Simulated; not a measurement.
# Ta2AgS4: densities and their differences

For Ta2AgS4 at its listed geometry, this session asks how the density differs from that of free atoms, which states sit where and how compression changes the bonding charge.

Method: DFT r2SCAN, scalar-relativistic, plane waves, PAW.

## 1. The structure to begin with

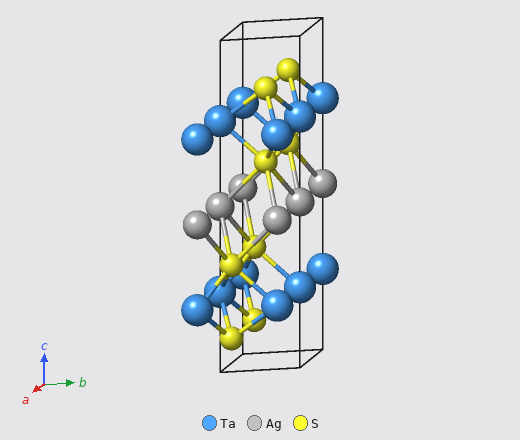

The starting structure, seen slightly off an axis (tantalum blue, silver light grey, sulfur yellow). 2×1×1 cells are drawn. Atoms on the faces are drawn again on the opposite ones.

Coordinates:

```cif
data_structure
_symmetry_space_group_name_H-M 'P-3m1'
_symmetry_Int_Tables_number 164
_cell_length_a 3.3809
_cell_length_b 3.3809
_cell_length_c 14.0088
_cell_angle_alpha 90.000
_cell_angle_beta 90.000
_cell_angle_gamma 120.000
_cell_volume 138.68
loop_
_atom_site_label
_atom_site_type_symbol
_atom_site_symmetry_multiplicity
_atom_site_Wyckoff_symbol
_atom_site_fract_x
_atom_site_fract_y
_atom_site_fract_z
_atom_site_occupancy
Ta1 Ta 2 c 0.00000 0.00000 0.24274 1
Ag1 Ag 1 b 0.00000 0.00000 0.50000 1
S1 S 2 d 0.66667 0.33333 0.35527 1
S2 S 2 d 0.33333 0.66667 0.86521 1
```

The structure comes from the Materials Project (structure only).

## 2. Self-consistent density

input.yaml

```yaml
crystal:
  lattice:
    - [3.3809355977, 0.0, 0.0]
    - [-1.6904677988, 2.9279761161, 0.0]
    - [0.0, 0.0, 14.00884]
  atoms:
    - { symbol: Ta, position: [0.0, 0.0, 0.24274] }
    - { symbol: Ta, position: [0.0, 0.0, 0.75726] }
    - { symbol: Ag, position: [0.0, 0.0, 0.5] }
    - { symbol: S, position: [0.66666667, 0.33333333, 0.355272] }
    - { symbol: S, position: [0.33333333, 0.66666667, 0.644728] }
    - { symbol: S, position: [0.33333333, 0.66666667, 0.865208] }
    - { symbol: S, position: [0.66666667, 0.33333333, 0.134792] }
basis:
  ecutwfc: 500
  fft_grid_basis: typed
kpoints:
  mp_grid: { grid: [9, 9, 2] }
hamiltonian:
  xc: r2scan
  pseudopotentials: { kind: paw }
scf:
  occupations: { method: gaussian, width: 0.05 }
output:
  forces: true
  stress: true
  eigenvalues: true
  bader: true
  write_density: true
  volumetric_format: npy
  elf: true
```

Launch:

```sh
dft run input.yaml --threads 2 --pin off --max-ram 4096MiB --backend cpu --events-out ev --progress --plain --runs-dir out
```

Log, cut to the lines that bear on the results:

```text
Warning: RAYON_NUM_THREADS=2 ignored (pool sized by the plan → 2); use --threads N
[...]
Pseudopotentials: kind: paw
Pseudopotential: Ta, paw, valence charge 13, recommended cutoff 500 eV (meta_gga), Ta.paw
Pseudopotential: Ag, paw, valence charge 19, recommended cutoff 500 eV (meta_gga), Ag.paw
Pseudopotential: S, paw, valence charge 6, recommended cutoff 500 eV (meta_gga), S.paw
Functional definition: r2SCAN
[...]
Crystal: 7 atoms, lattice volume = 138.678 Å³
Basis set: ecut = 500 eV, 3531 PW (Γ), exchange–correlation on 100×100×432 points (64 copies of the dense FFT grid, shifted against one another)
Bands: 42, of which v1, the nominal top of the filled ones, is band 35 counted from 1 (34 counted from 0)
Symmetry: 12 space group operations
Space group: P-3m1 (ITA 164), of the structure as read, at distance tolerance 5.2e-5 Å
k-points: 24 of 162
[...]
SCF iter   1: F=—  HF=-31122.584803 eV  |F-HF|=—  |Δ(HF+E_count)|=         —  Δρ=8.06e-3  dr2=9.92e-2  dr2_τ=8.53e-2  ethr=1.77e-3  ⟨swp⟩=6.6  Hψ=4096  notcnv=0
[...]
SCF iter   8: F=-31122.702337 eV  HF=-31122.702337 eV  |F-HF|=3.11e-9  |Δ(HF+E_count)|=   1.19e-7  Δρ=2.88e-6  dr2=1.85e-8  dr2_τ=6.14e-10  ethr=1.45e-10  ⟨swp⟩=11.0  Hψ=4541  notcnv=0
[...]
SCF converged after 8 iterations
Free energy (F): -31122.702337 eV
[...]
E sigma→0 (E₀):  -31122.698930 eV
Entropy (-TS):   -0.006814 eV (-0.973 meV/atom)
Fermi energy:    10.374663 eV
[...]
--- Forces (eV/Å), atoms counted from 1 ---
  atom   1  Ta    -0.00000000     0.00000000    -0.09799467
  atom   2  Ta     0.00000000    -0.00000000     0.09799467
  atom   3  Ag    -0.00000000    -0.00000000     0.00000000
  atom   4  S     -0.00000000     0.00000000    -0.07794336
  atom   5  S      0.00000000    -0.00000000     0.07794336
  atom   6  S      0.00000000    -0.00000000    -0.26411769
  atom   7  S      0.00000000     0.00000000     0.26411769
[...]
--- Stress (GPa, compression-positive) ---
       -1.367312      -0.000000       0.000000
       -0.000000      -1.367312       0.000000
        0.000000       0.000000      -2.721580
  P = ⅓ Tr σ = -1.8187 GPa (-18.187 kbar)
--- Band table (eV; the first three rows and the last of 24) ---
[...]
--- Bader charges: 7 sites ---
  site symbol  charge [e]  shift [e]
     0     Ta      1.7609     0.0055
     1     Ta      1.7608     0.0055
     2     Ag      0.4991     0.0000
     3      S     -1.0743     0.0028
     4      S     -1.0742     0.0028
     5      S     -0.9361     0.0027
     6      S     -0.9362     0.0027
  estimated error of the sums over rays = 6.7e-4 e
```

Wall time 65 s (2 threads of Arm Neoverse N1, shared host); peak memory 0.75 GiB.

## 3. The fields of the base run

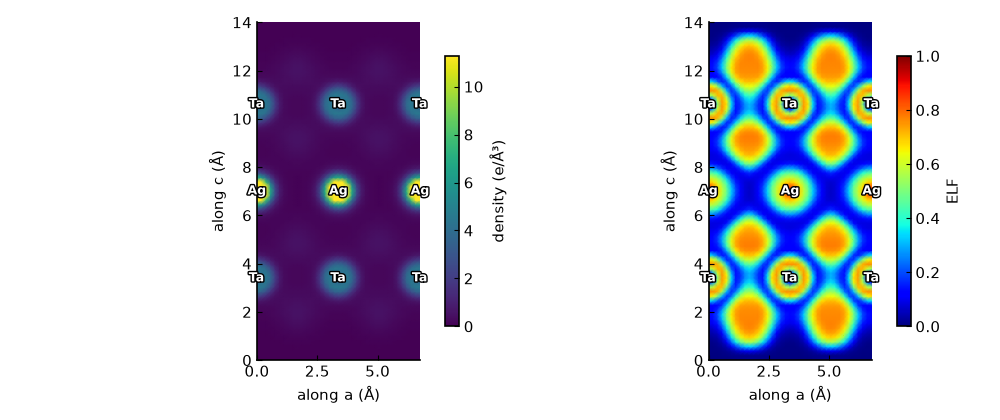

Density (left) and ELF (right) in a lattice plane of the grid's cell (edges 3.38 and 14.01 Å, at 0.000 of the third edge), which holds Ta and Ag. Only atoms in the plane are labelled; the density scale stops at 11.28 e/Å³. Both are smooth fields of the valence electrons: close to the nuclei they are not physical.

The highest ELF values outside the cores: 0.94 beside S, off the lines to its neighbours, 0.9 Å from S; 0.88 on the S–Ta line, 0.9 Å from S; 0.56 between the atoms, 2.0 Å from Ta.

The reference for the deformation density is the superposition of neutral spherical atoms (taken from a run stopped after its first cycle, not shown).

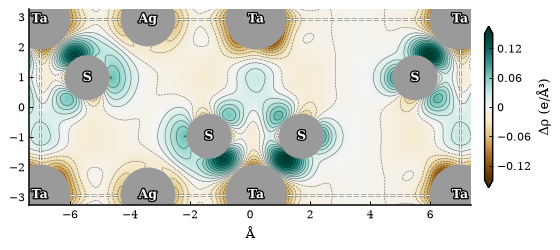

Deformation density (self-consistent density less superposed neutral spherical atoms): a map on the (110) plane of the conventional cell, with grey discs over the atomic cores.

**Describe the bonding charge.**

- S–Ta (2.47 Å): Δρ is +0.11 e/Å³ at the midpoint.
- Ag–S (2.81 Å): Δρ is +0.01 e/Å³ at the midpoint, so little bond charge builds up halfway.
- Outside the cores the largest gain is 0.15 e/Å³, 1.0 Å from a S nucleus, and the largest loss 0.08 e/Å³, at the edge of the Ta core regions.
- In all about 0.22 e an atom is rearranged against the free atoms.
- Bader charges: Ta +1.76, Ag +0.50 and S −1.07 to −0.94 e.

## 4. Densities by energy window

The windows are set from the levels of the base run, in eV from its Fermi level.

input.yaml, as its differences from that of step 2:

```diff
@@ -23,9 +23,26 @@
   occupations: { method: gaussian, width: 0.05 }
+  n_extra_bands: 7
 output:
   forces: true
-  stress: true
+  stress: false
   eigenvalues: true
-  bader: true
-  write_density: true
+  bader: false
+  write_density: false
   volumetric_format: npy
-  elf: true
+  band_densities:
+    - { e_range: [-0.25, 0.25] }
+    - { e_range: [-1.2, 0.0] }
+    - { e_range: [0.0, 1.2] }
+    - { e_range: [-7.3, -1.36] }
+    - { e_range: [-15.52, -12.85] }
+  dos:
+    e_range: [-30, 8]
+    de: 0.02
+    method: { smearing: { sigma: 0.03, scheme: gaussian } }
+    projected: { site_lists: { Ag: [Ag], S: [S], Ta: [Ta] } }
+checkpoint:
+  read: start.run
+  write: ck
+  compress: false
+  write_wavefunctions: false
+  write_every: 100000
```

Launch:

```sh
dft run input.yaml --threads 2 --pin off --max-ram 4096MiB --backend cpu --events-out ev --progress --plain --runs-dir out
```

Log, cut to the lines that bear on the results:

```text
Warning: RAYON_NUM_THREADS=2 ignored (pool sized by the plan → 2); use --threads N
scf.n_extra_bands = 7 over 35 filled bands (N_el = 69.0): the run solves 42 bands
[...]
[... 5 set-up lines as earlier in the session ...]
[...]
Crystal: 7 atoms, lattice volume = 138.678 Å³
Basis set: ecut = 500 eV, 3531 PW (Γ), exchange–correlation on 100×100×432 points (64 copies of the dense FFT grid, shifted against one another)
Bands: 42, of which v1, the nominal top of the filled ones, is band 35 counted from 1 (34 counted from 0)
[... 1 set-up line as earlier in the session ...]
[...]
--- Forces (eV/Å), atoms counted from 1 ---
  atom   1  Ta     0.00000000     0.00000000    -0.09797112
  atom   2  Ta    -0.00000000    -0.00000000     0.09797112
  atom   3  Ag     0.00000000     0.00000000     0.00000000
  atom   4  S     -0.00000000     0.00000000    -0.07794700
  atom   5  S     -0.00000000    -0.00000000     0.07794700
  atom   6  S      0.00000000    -0.00000000    -0.26412802
  atom   7  S      0.00000000     0.00000000     0.26412802
[...]
--- Band table (eV; the first three rows and the last of 24) ---
[...]
--- Band densities, each state counted as filled ---
  window                                       electrons  max residual (eV)  cut levels
  e_range: [-0.25, 0.25]                        1.111111             1.2e-4           0
  e_range: [-1.2, 0]                            3.111111             2.7e-6           0
  e_range: [0, 1.2]                             1.481481             1.6e-4           0
  e_range: [-7.3, -1.36]                       34.000000             2.3e-6           0
  e_range: [-15.52, -12.85]                     8.000000             1.6e-6           0
```

Wall time 17 s (2 threads of Arm Neoverse N1, shared host); peak memory 0.74 GiB.

```csv
window (eV from the Fermi level),what it holds,electrons a cell,main Löwdin character
−15.5 to −12.8 eV,a separate group of bands (semicore or deep states),8.00,S 3s (80 %) and Ta 5d (10 %)
−7.3 to −1.4 eV,a separate group of bands,34.00,"S 3p (50 %), Ag 4d (30 %) and Ta 5d (15 %)"
−1.2 to 0.0 eV,the filled states just under the Fermi level,3.11,Ta 5d (75 %) and S 3p (20 %)
−0.25 to +0.25 eV,the states at the Fermi level,1.11,Ta 5d (75 %) and S 3p (20 %)
0.0 to +1.2 eV,the empty states just over the Fermi level,1.48,"Ta 5d (60 %), S 3p (20 %) and Ag 5s (10 %)"
```

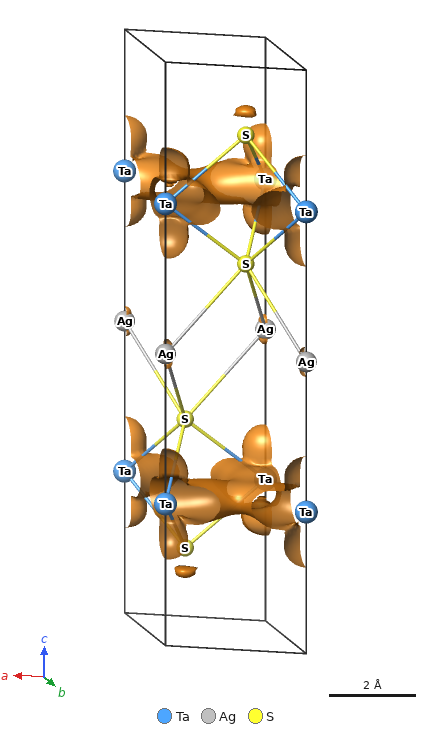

Density of the Kohn–Sham states from −0.25 to +0.25 eV about the Fermi level (the states at the Fermi level), scaled to one electron a cell: orange surface at 0.02 1/Å³, in the conventional cell seen at an oblique angle.

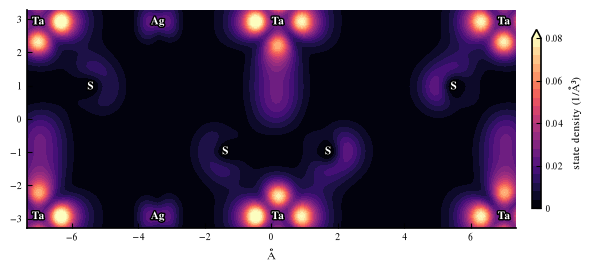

The same field as a map on the (110) plane of the conventional cell.

**Describe these states.**

Löwdin projections on the PAW files' atomic orbitals give Ta 5d (75 %) and S 3p (20 %).
In space (atomic cells sized by Bader volumes) the density divides as Ta about 50 %, S about 45 % and Ag little.
It nearly vanishes midway along Ag–S contacts.

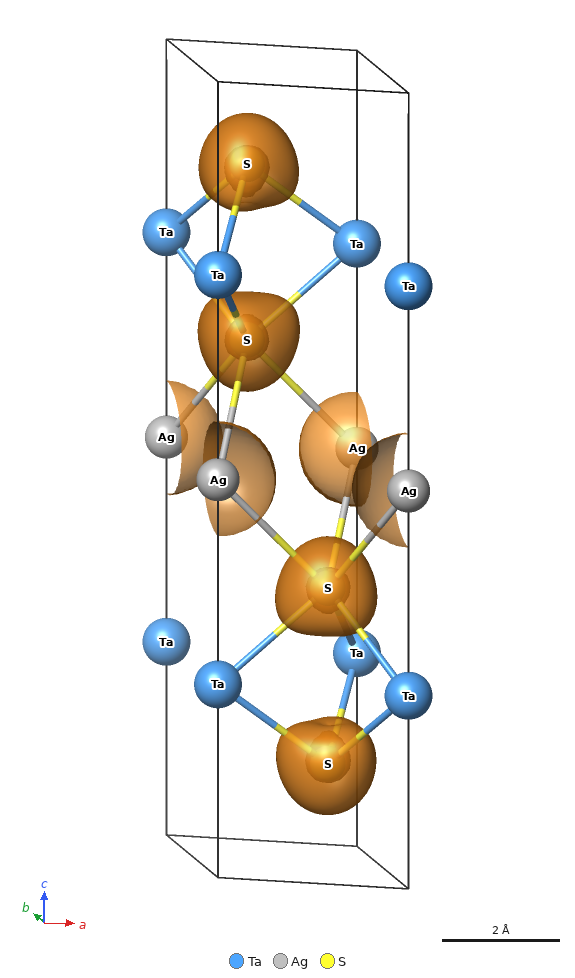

Density of the Kohn–Sham states from −7.3 to −1.4 eV about the Fermi level (a separate group of bands), scaled to one electron a cell: orange surface at 0.015 1/Å³, in the conventional cell seen slightly off an axis.

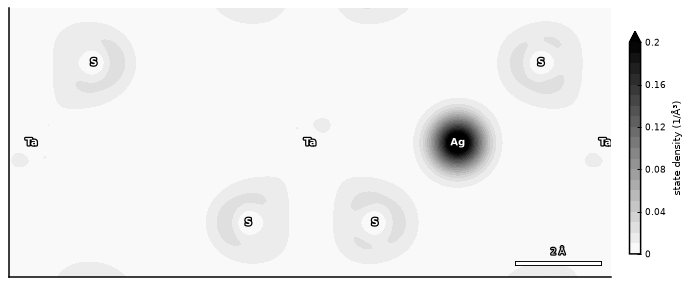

Also shown: a map on the (110) plane of the conventional cell.

**What is the character of these states?**

- Löwdin projections on the PAW files' atomic orbitals give S 3p (50 %), Ag 4d (30 %) and Ta 5d (15 %).
- In space (atomic cells sized by Bader volumes) the density divides as S about 60 %, Ag about 30 % and Ta about 10 %.
- The group holds 34 electrons' worth of states (spin counted) in the cell of the calculation (7 atoms).

## 5. The cell at 90 % of its volume

Fractional coordinates and the k mesh are kept.

input.yaml, as its differences from that of step 2:

```diff
@@ -2,5 +2,5 @@
   lattice:
-    - [3.3809355977, 0.0, 0.0]
-    - [-1.6904677988, 2.9279761161, 0.0]
-    - [0.0, 0.0, 14.00884]
+    - [3.2642574296, 0.0, 0.0]
+    - [-1.6321287148, 2.8269298585, 0.0]
+    - [0.0, 0.0, 13.5253863106]
   atoms:
```

Launch:

```sh
dft run input.yaml --threads 2 --pin off --max-ram 4096MiB --backend cpu --events-out ev --progress --plain --runs-dir out
```

Log, cut to the lines that bear on the results:

```text
Warning: RAYON_NUM_THREADS=2 ignored (pool sized by the plan → 2); use --threads N
[...]
[... 5 set-up lines as earlier in the session ...]
[...]
Crystal: 7 atoms, lattice volume = 124.810 Å³
Basis set: ecut = 500 eV, 3151 PW (Γ), exchange–correlation on 96×96×400 points (64 copies of the dense FFT grid, shifted against one another)
Bands: 42, of which v1, the nominal top of the filled ones, is band 35 counted from 1 (34 counted from 0)
[... 1 set-up line as earlier in the session ...]
Space group: P-3m1 (ITA 164), of the structure as read, at distance tolerance 5.0e-5 Å
k-points: 24 of 162
[...]
--- Forces (eV/Å), atoms counted from 1 ---
  atom   1  Ta     0.00000000    -0.00000000     0.08076719
  atom   2  Ta    -0.00000000     0.00000000    -0.08076719
  atom   3  Ag    -0.00000000     0.00000000     0.00000000
  atom   4  S      0.00000000    -0.00000000     1.00002289
  atom   5  S     -0.00000000     0.00000000    -1.00002289
  atom   6  S      0.00000000     0.00000000     1.58447659
  atom   7  S     -0.00000000    -0.00000000    -1.58447659
[...]
--- Stress (GPa, compression-positive) ---
       14.502365       0.000000       0.000000
        0.000000      14.502365       0.000000
        0.000000       0.000000      13.453991
  P = ⅓ Tr σ = 14.1529 GPa (141.529 kbar)
--- Band table (eV; the first three rows and the last of 24) ---
[...]
--- Bader charges: 7 sites ---
  site symbol  charge [e]  shift [e]
     0     Ta      1.7426     0.0048
     1     Ta      1.7426     0.0048
     2     Ag      0.4930     0.0006
     3      S     -1.0620     0.0026
     4      S     -1.0619     0.0026
     5      S     -0.9272     0.0025
     6      S     -0.9272     0.0025
  estimated error of the sums over rays = 8.8e-4 e
```

It took 77 s on 2 threads of Arm Neoverse N1, shared host; peak memory 0.68 GiB.

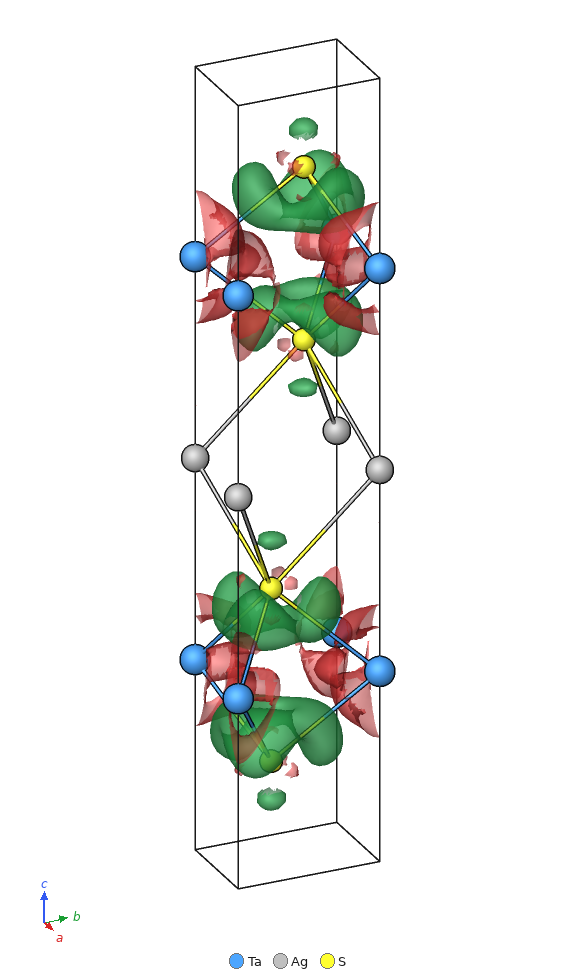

Bonding charge density, ρ(crystal) − Σ ρ(neutral atoms): green surfaces at +0.06 and red ones at −0.06 e/Å³, in the conventional cell seen slightly off an axis (the regions close to the nuclei are left out).

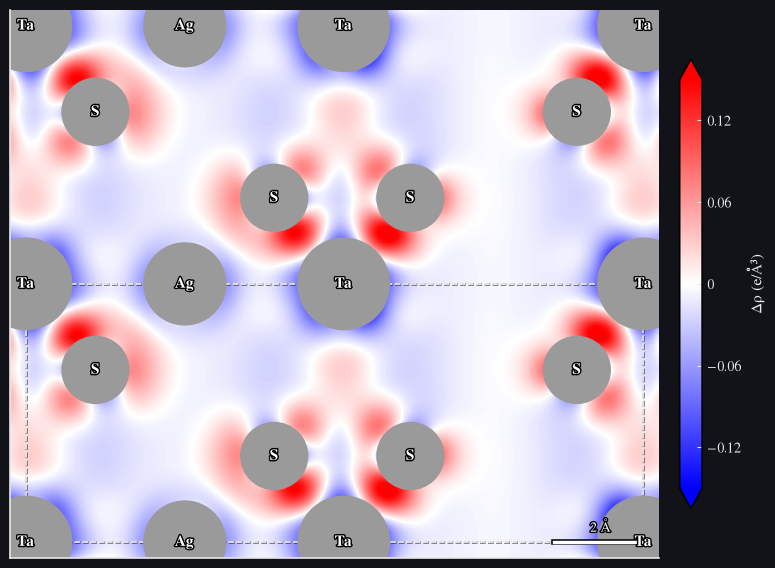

Second picture: a map on the (110) plane of the conventional cell, with grey discs over the atomic cores.

**What does the deformation density say about the bonding?**

S–Ta (2.38 Å): Δρ is +0.12 e/Å³ at the midpoint. Ag–S (2.72 Å): Δρ is +0.01 e/Å³ at the midpoint, with little build-up between the atoms. Outside the cores the largest gain is 0.16 e/Å³, 1.0 Å from a S nucleus, and the largest loss 0.09 e/Å³, at the edge of the Ta core regions. In all about 0.22 e an atom is rearranged against the free atoms. Bader charges: Ta +1.74, Ag +0.49 and S −1.06 to −0.93 e.

## 6. What came out

| quantity | value |
| --- | --- |
| gap on the mesh | none (metal) |
| pressure | -1.8 GPa |
| Bader charges | Ta +1.76, Ag +0.50, S -1.07 to -0.94 e |
| the states at the Fermi level | Ta 5d (75 %) and S 3p (20 %) |
| at 90 % volume | 14.2 GPa, gap none (metal), Bader Ta +1.74, Ag +0.49, S -1.06 to -0.93 e |

**Reading.** S–Ta (2.47 Å): Δρ is +0.11 e/Å³ at the midpoint. Ag–S (2.81 Å): Δρ is +0.01 e/Å³ at the midpoint, so little bond charge builds up halfway. S–Ta goes from 2.47 to 2.38 Å with the volume, and the deformation density at its midpoint from +0.11 to +0.12 e/Å³. Spin-orbit coupling is left out for Ta. Spin polarisation is off in the runs that give these values; a magnetic solution could lie lower.
